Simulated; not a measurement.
Single-point calculation, with input and output: As2Se3 (part 1 of 2)

The run: single-point calculation of As2Se3 (20 atoms in the cell). Method and program: DFT r2SCAN, scalar-relativistic, plane waves, PAW, no spin polarisation.

The structure derives from a Materials Project entry. It belongs to a series of runs on one base structure; here: structure listed in a database for this formula (P2_1/c, No. 14). Figures and captions count atoms from 1; the log counts them from 0 in places.

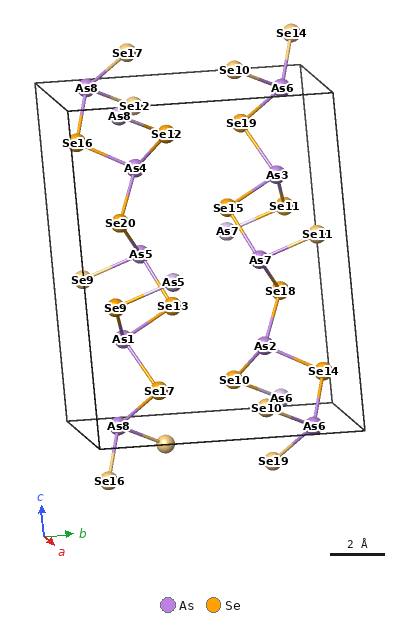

*The input geometry (ball-and-stick view of the cell of the calculation, seen slightly off an axis; neighbours outside the cell are drawn fainter; atoms are numbered from 1 in the order of the input).*

Near neighbours in the crystal (not all of them lie inside the picture): As has 3 Se at 2.39 to 2.45 Å; Se has 2 As at 2.39 to 2.45 Å.

Input
```yaml
crystal:
  lattice:
    - [4.4906839681, 0.0, 0.0]
    - [0.0, 10.37672095, 0.0]
    - [-4.3932399734, 0.0, 12.0536276041]
  atoms:
    - { symbol: As, position: [0.38034754, 0.197383, 0.26337217] }
    - { symbol: As, position: [0.61965246, 0.697383, 0.23662783] }
    - { symbol: As, position: [0.61965246, 0.802617, 0.73662783] }
    - { symbol: As, position: [0.38034754, 0.302617, 0.76337217] }
    - { symbol: As, position: [0.10885333, 0.32190035, 0.48493644] }
    - { symbol: As, position: [0.89114667, 0.82190035, 0.01506356] }
    - { symbol: As, position: [0.89114667, 0.67809965, 0.51506356] }
    - { symbol: As, position: [0.10885333, 0.17809965, 0.98493644] }
    - { symbol: Se, position: [0.86890717, 0.12425234, 0.40089952] }
    - { symbol: Se, position: [0.13109283, 0.62425234, 0.09910048] }
    - { symbol: Se, position: [0.13109283, 0.87574766, 0.59910048] }
    - { symbol: Se, position: [0.86890717, 0.37574766, 0.90089952] }
    - { symbol: Se, position: [0.31430141, 0.40038274, 0.34417633] }
    - { symbol: Se, position: [0.68569859, 0.90038274, 0.15582367] }
    - { symbol: Se, position: [0.68569859, 0.59961726, 0.65582367] }
    - { symbol: Se, position: [0.31430141, 0.09961726, 0.84417633] }
    - { symbol: Se, position: [0.54863396, 0.29358558, 0.11956954] }
    - { symbol: Se, position: [0.45136604, 0.79358558, 0.38043046] }
    - { symbol: Se, position: [0.45136604, 0.70641442, 0.88043046] }
    - { symbol: Se, position: [0.54863396, 0.20641442, 0.61956954] }
basis:
  ecutwfc: 500
kpoints:
  mp_grid: { grid: [4, 2, 2] }
hamiltonian:
  xc: r2scan
scf:
  occupations: { method: gaussian, width: 0.1 }
  lower_state_search: "off"
output:
  forces: true
  stress: true
  eigenvalues: true
```

Run as:
```bash
dft run input.yaml --threads 4 --pin off --max-ram 10240MiB --backend cpu --events-out ev --progress --plain --runs-dir out
```

Log
```
Engine: dft, x86_64-unknown-linux-gnu
Pseudopotentials: kind: paw
Pseudopotential: As, paw, valence charge 15, recommended cutoff 500 eV (meta_gga), As.paw
Pseudopotential: Se, paw, valence charge 16, recommended cutoff 500 eV (meta_gga), Se.paw
Functional definition: r2SCAN
  parameter k0 = 0.174
  parameter k1 = 0.065
  parameter a1 = 4.9479
  exchange = r2scan_x(k0 = k0, k1 = k1, a1 = a1)
  correlation = r2scan_c
Crystal: 20 atoms, lattice volume = 561.682 Å³
Basis set: ecut = 500 eV, 14237 PW (Γ), exchange–correlation on 144×320×384 points (64 copies of the dense FFT grid, shifted against one another)
Bands: 188, of which v1, the nominal top of the filled ones, is band 156 counted from 1 (155 counted from 0)
Symmetry: 4 space group operations
Space group: P21/c (ITA 14), of the structure as read, at distance tolerance 8.3e-5 Å
k-points: 12 of 16
Non-local potential: As, projectors of the file, l = 0: 2, l = 1: 2, l = 2: 3, l = 3: 1
Non-local potential: Se, projectors of the file, l = 0: 2, l = 1: 2, l = 2: 3, l = 3: 1
PAW form: soft (Blöchl's): semilocal exchange-correlation on the pseudo side does not see the compensation charge
PAW frozen core: As, regenerated for the run's functional (the file was generated under x = pbe(κ = 0.804, μ = 0.2195149727645171), c = pbe(β = 0.06672455060314922))
PAW frozen core: Se, regenerated for the run's functional (the file was generated under x = pbe(κ = 0.804, μ = 0.2195149727645171), c = pbe(β = 0.06672455060314922))
PAW one-centre angular grid: As, 590 points (default); XC on 160 Gauss nodes
PAW one-centre angular grid: Se, 590 points (default); XC on 160 Gauss nodes
Initial density: superposition of atomic densities (neutral atoms: chi_scale 0, normalization atom), corrected by the library's trained network
Initial wavefunctions: pseudopotential atomic-orbital guess
Functional: x = r2scan, c = r2scan; τ floored in thin density (d = 2e-4 eV/Å³)
SCF iter   1: F=-104656.905740 eV  HF=-104656.914312 eV  |F-HF|=8.57e-3  |Δ(HF+E_count)|=         —  Δρ=3.57e-3  dr2=9.03e-2  dr2_τ=5.17e-2  ethr=1.77e-3  ⟨swp⟩=6.1  Hψ=8263  notcnv=0  defer=24
preconditioner: auto → Resta (q_TF=auto, 2.474 Å⁻¹)  ε∞=3.5  [insulator: Δε(μ)=1.763 eV  Ē_g=10.405 eV  σ=0.100 eV  W_gap=1.00  n_scr=142 (ndim 8)  ℏωp=16.6 eV  f_vac=0.120  D(μ)=0.00/eV (n_scr^D=0)  ε∞_Penn≈3.5]
SCF iter   2: F=-104656.964725 eV  HF=-104656.966121 eV  |F-HF|=1.40e-3  |Δ(HF+E_count)|=   5.18e-2  Δρ=1.89e-3  dr2=1.90e-2  dr2_τ=4.63e-4  ethr=2.89e-5  ⟨swp⟩=2.0  Hψ=4584  notcnv=0  defer=317
SCF iter   3: F=-104656.968980 eV  HF=-104656.968288 eV  |F-HF|=6.92e-4  |Δ(HF+E_count)|=   2.17e-3  Δρ=8.18e-4  dr2=3.19e-3  dr2_τ=4.62e-5  ethr=6.10e-6  ⟨swp⟩=2.0  Hψ=2510  notcnv=0  defer=221
automatic band count: iteration 3 solves 180 bands in place of 188: the levels show a gap, and the empty bands left out lie too high to hold charge; the band table lists the bands solved (type scf.n_extra_bands for more)
SCF iter   4: F=-104656.969498 eV  HF=-104656.969422 eV  |F-HF|=7.63e-5  |Δ(HF+E_count)|=   1.13e-3  Δρ=1.72e-4  dr2=1.63e-4  dr2_τ=2.72e-6  ethr=1.02e-6  ⟨swp⟩=2.0  Hψ=2655  notcnv=0  defer=221
SCF iter   5: F=-104656.969517 eV  HF=-104656.969513 eV  |F-HF|=3.58e-6  |Δ(HF+E_count)|=   9.14e-5  Δρ=3.70e-5  dr2=9.46e-6  dr2_τ=2.31e-7  ethr=5.24e-8  ⟨swp⟩=2.0  Hψ=2655  notcnv=0  defer=221
SCF iter   6: F=-104656.969487 eV  HF=-104656.969490 eV  |F-HF|=2.56e-6  |Δ(HF+E_count)|=   2.37e-5  Δρ=1.27e-5  dr2=1.79e-6  dr2_τ=5.90e-8  ethr=3.03e-9  ⟨swp⟩=2.0  Hψ=3807  notcnv=0  defer=221
SCF iter   7: F=-104656.969489 eV  HF=-104656.969489 eV  |F-HF|=1.59e-8  |Δ(HF+E_count)|=   7.45e-7  Δρ=6.02e-6  dr2=3.01e-7  dr2_τ=8.23e-9  ethr=5.73e-10  ⟨swp⟩=2.0  Hψ=3807  notcnv=0  defer=221
SCF iter   8: F=-104656.969489 eV  HF=-104656.969489 eV  |F-HF|=2.94e-9  |Δ(HF+E_count)|=   1.01e-7  Δρ=1.65e-6  dr2=2.42e-8  dr2_τ=4.31e-10  ethr=3.21e-11  ⟨swp⟩=8.7  Hψ=8279  notcnv=0
SCF 1 converged in 8 iterations: F = -104656.969489 eV  dr2 = 2.42e-8
  greatest PAW one-centre occupation: 1.000 electrons in one spin orbital (limit 2), on the Se atom at site 10 (counted from 0), in its partial waves of l = 2
SCF converged after 8 iterations
Free energy (F): -104656.969489 eV
Harris-Foulkes:  -104656.969489 eV  (|F-HF|=2.94e-9)
Internal energy: -104656.969489 eV  (E = F + TS)
E sigma→0 (E₀):  -104656.969489 eV
Fermi energy:    6.711716 eV
--- Per-component energies (eV) ---
  E_band       = -7523.580020
  E_kinetic    = 2225.241085
  E_local      = -49097.410625  (includes V_loc(G=0)·N_el)
  E_nonlocal   = -12496.478949
  E_hartree    = 24717.436117
  E_xc         = -1762.602253
  E_vxc        = -1932.557486  (∫ρ·V_xc dr)
  E_paw        = -37880.874126  (= ΣΔE_a)
  E_vpaw       = 4243.097999  (= ΣTr[D̂ρ^β])
  E_aug_tail   = -0.002567  (compensation charges beyond the density's cutoff)
  E_vtau       = 99.656829  (kinetic-family band-sum trace: ∫τ·v_τ [+ j·A + Jᵃ·Aᵃ] dr)
  E_ewald      = -30329.441665
  E_core_change = -32.836505  (= ΣΔE_core)
  E_smearing   = -0.000000  (= −TS)
  E_closure    = -0.000000  (closes the sum)
  Σ components = -104656.969489   (vs F -104656.969489, Δ=0.00e0)
--- Forces (eV/Å), atoms counted from 1 ---
  atom   1  As     0.02556680     0.02163357     0.00957731
  atom   2  As    -0.02556680     0.02163357    -0.00957731
  atom   3  As    -0.02556680    -0.02163357    -0.00957731
  atom   4  As     0.02556680    -0.02163357     0.00957731
  atom   5  As     0.02387017    -0.03263411     0.00523483
  atom   6  As    -0.02387017    -0.03263411    -0.00523483
  atom   7  As    -0.02387017     0.03263411    -0.00523483
  atom   8  As     0.02387017     0.03263411     0.00523483
  atom   9  Se    -0.00555156     0.02313056     0.01965142
  atom  10  Se     0.00555156     0.02313056    -0.01965142
  atom  11  Se     0.00555156    -0.02313056    -0.01965142
  atom  12  Se    -0.00555156    -0.02313056     0.01965142
  atom  13  Se    -0.01511358    -0.03147685     0.00247612
  atom  14  Se     0.01511358    -0.03147685    -0.00247612
  atom  15  Se     0.01511358     0.03147685    -0.00247612
  atom  16  Se    -0.01511358     0.03147685     0.00247612
  atom  17  Se    -0.03057463    -0.02793612    -0.00093955
  atom  18  Se     0.03057463    -0.02793612     0.00093955
  atom  19  Se     0.03057463     0.02793612     0.00093955
  atom  20  Se    -0.03057463     0.02793612    -0.00093955
  max |Σ_I F_I| component: 6.94e-18 eV/Å
--- Stress (GPa, compression-positive) ---
       -0.020956      -0.000000      -0.009609
       -0.000000      -0.141933      -0.000000
       -0.009609      -0.000000      -0.046516
  P = ⅓ Tr σ = -0.0698 GPa (-0.698 kbar)
--- Band table (eV; the first three rows and the last of 12) ---
  k-point 0: bands = ["-42.3444", "-42.3444", "-42.3444", "-42.3444", "-42.3395", "-42.3395", "-42.3395", "-42.3395", "-42.2754", "-42.2754", "-42.2754", "-42.2754", "-42.2711", "-42.2711", "-42.2709", "-42.2709", "-42.2685", "-42.2685", "-42.2685", "-42.2685", "-42.2673", "-42.2673", "-42.2673", "-42.2673", "-42.1938", "-42.1938", "-42.1938", "-42.1938", "-42.1454", "-42.1453", "-42.1453", "-42.1453", "-42.1213", "-42.1213", "-42.1213", "-42.1213", "-42.1148", "-42.1148", "-42.1148", "-42.1148",
      "-42.1140", "-42.1139", "-42.1139", "-42.1139", "-42.0856", "-42.0856", "-42.0856", "-42.0856", "-42.0644", "-42.0644", "-42.0642", "-42.0642", "-42.0461", "-42.0461", "-42.0461", "-42.0461", "-42.0349", "-42.0349", "-42.0349", "-42.0349", "-30.7963", "-30.7963", "-30.7963", "-30.7962", "-30.7946", "-30.7945", "-30.7945", "-30.7944", "-30.7513", "-30.7513", "-30.7513", "-30.7513", "-30.7502", "-30.7502", "-30.7502", "-30.7502", "-30.7315", "-30.7314", "-30.7311", "-30.7311",
      "-30.7244", "-30.7244", "-30.7243", "-30.7243", "-30.6993", "-30.6993", "-30.6990", "-30.6990", "-30.6866", "-30.6866", "-30.6866", "-30.6866", "-30.6818", "-30.6818", "-30.6817", "-30.6817", "-30.6565", "-30.6565", "-30.6564", "-30.6564", "-9.4619", "-9.2836", "-8.8865", "-8.8839", "-8.1598", "-8.1497", "-7.1266", "-7.0207", "-6.9875", "-6.8918", "-6.8414", "-6.8096", "-5.3271", "-5.2323", "-3.9894", "-3.8849", "-2.7914", "-2.6762", "-2.4612", "-2.3674",
      "0.8847", "1.0248", "1.1532", "1.4628", "1.8392", "1.9741", "1.9860", "2.2105", "2.2995", "2.3021", "2.3166", "2.3194", "2.6327", "2.7539", "2.8890", "2.9090", "3.4781", "3.5676", "3.6866", "3.9271", "4.1103", "4.1144", "4.1418", "4.3036", "4.5779", "4.7587", "4.7899", "4.9521", "4.9601", "5.0096", "5.1222", "5.2689", "5.2693", "5.4421", "5.5170", "5.5868", "7.5878", "7.8446", "7.9974", "8.0575",
      "8.2535", "8.3141", "8.4491", "8.5007", "8.6197", "8.6831", "8.7457", "8.9702", "9.0158", "9.2277", "9.2468", "9.3167", "9.5670", "9.7260", "9.7272", "9.7552", "10.0624", "10.6405", "10.8581", "10.8775"]
```

The r2SCAN single point behind this (20 atoms in its input) needed 43 s (wall time) on 4 threads of Intel Xeon Platinum 8488C (Sapphire Rapids), with a peak memory of 4.1 GiB. The host was shared, and the program was a development build.
